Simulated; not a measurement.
**Single-point calculation of SiH3O**

- system: SiH3O, multiplicity 2
- method: UHF-CCSD(T), frozen core/def2-TZVPP

The geometry comes from this level: PBE0-D4/def2-TZVP.

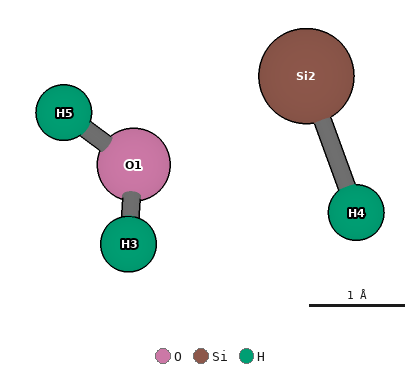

Fig. 1: The input geometry (ball-and-stick view, seen on its broad side; atoms are numbered from 1 in the order of the input).

Key numbers

| quantity | value |
| --- | --- |
| outcome | converged |
| total energy | −9956.6743 eV |
| mean-field energy | −9946.0696 eV |
| CCSD correlation | −10.2670 eV |
| (T) correction | −0.3377 eV |
| T1 diagnostic | 0.017 |
| ⟨S²⟩ | 0.782 |
| SCF solution under orbital rotations | stable |
| hardware | 2 threads of Arm Neoverse N1, 23 GiB of memory available, shared host |
| wall time | 19 s (CPU time 37 s) |
| peak memory | 0.9 GiB |

Input
```yaml
crystal:
  periodic: [false, false, false]
  atoms:
    - {symbol: O, position_ang: [0.447650, -0.465467, 1.083490]}
    - {symbol: Si, position_ang: [-0.048178, 0.698716, -0.591251]}
    - {symbol: H, position_ang: [0.418895, -1.395571, 0.834080]}
    - {symbol: H, position_ang: [-0.931651, -0.497899, -0.966627]}
    - {symbol: H, position_ang: [1.347243, -0.267943, 1.364744]}
basis:
  gaussian: {orbitals: def2-TZVPP}
magnetization: {spin_polarized: true, initial_magnetization: 1}
correlation: {method: ccsd_t}
scf: {omitted_lower_state_checks: [cluster_reference]}
```

Launch command:
```bash
dft run in.yaml --threads 2 --pin off --events-out ev --progress --plain --max-ram 4352MiB
```

What the program printed
```
Functional definition: HF
  name "HF"
  cite "Fock, Z. Phys. 61, 126 (1930) doi:10.1007/BF01340294"
  parent pbe
  exchange = exact_x
  correlation = 0
these checks for a lower state are left out or cut short: cluster_reference
682 factors; integrals over basis functions are off by at most 9.3e-4 eV
mean field evaluation 1: about -9944.4151 eV, gradient 1.9e1 eV
mean field evaluation 2: about -9944.4192 eV, gradient 1.9e1 eV
mean field evaluation 4: about -9946.0086 eV, gradient 2.1e0 eV
mean field evaluation 8: about -9946.0681 eV, gradient 1.5e-1 eV
mean field evaluation 16: about -9945.7605 eV, gradient 2.3e0 eV
mean field evaluation 32: about -9946.0659 eV, gradient 3.4e-1 eV
mean field -9946.06964802 eV, -365.5113178764 hartree, gradient 7.7e-6 eV, S^2 0.782391; 4 other end points of the search recorded, 0 dependent functions left out
6 core orbitals not correlated: weight in the atoms' cores, before any rotation towards them, 1.000 or more for the frozen orbitals, at most 0.000 for the correlated occupied ones
reference -9946.06964802 eV, -365.5113178764 hartree; 7, 6 occupied and 102, 103 virtual orbitals, 682 factors
second order -9.54484003 eV of doubles, -0.00000000 eV of singles
cycle   1  -9.90078029 eV  change   -3.6e-1 eV  update   7.5e-2
cycle   2  -10.21122522 eV  change   -3.1e-1 eV  update   2.9e-2
cycle   3  -10.26980387 eV  change   -5.9e-2 eV  update   1.4e-2
cycle   4  -10.26472991 eV  change    5.1e-3 eV  update   5.4e-3
cycle   5  -10.26647658 eV  change   -1.7e-3 eV  update   2.7e-3
cycle   6  -10.26690388 eV  change   -4.3e-4 eV  update   1.4e-3
cycle   7  -10.26669899 eV  change    2.0e-4 eV  update   6.7e-4
cycle   8  -10.26700423 eV  change   -3.1e-4 eV  update   3.1e-4
cycle   9  -10.26705539 eV  change   -5.1e-5 eV  update   1.3e-4
cycle  10  -10.26699135 eV  change    6.4e-5 eV  update   5.2e-5
cycle  11  -10.26702162 eV  change   -3.0e-5 eV  update   2.3e-5
cycle  12  -10.26701007 eV  change    1.2e-5 eV  update   1.1e-5
```

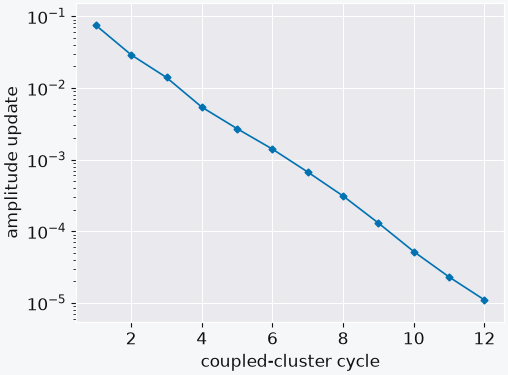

Fig. 2: Convergence of the coupled-cluster equations: amplitude update against the coupled-cluster cycle. The residual falls at every step.

```
perturbative correction -0.33766094 eV, -0.0124088106 hartree
Total energy: -9956.67431903 eV, -365.9010323480 hartree
Checks for a lower state left out: cluster_reference
```
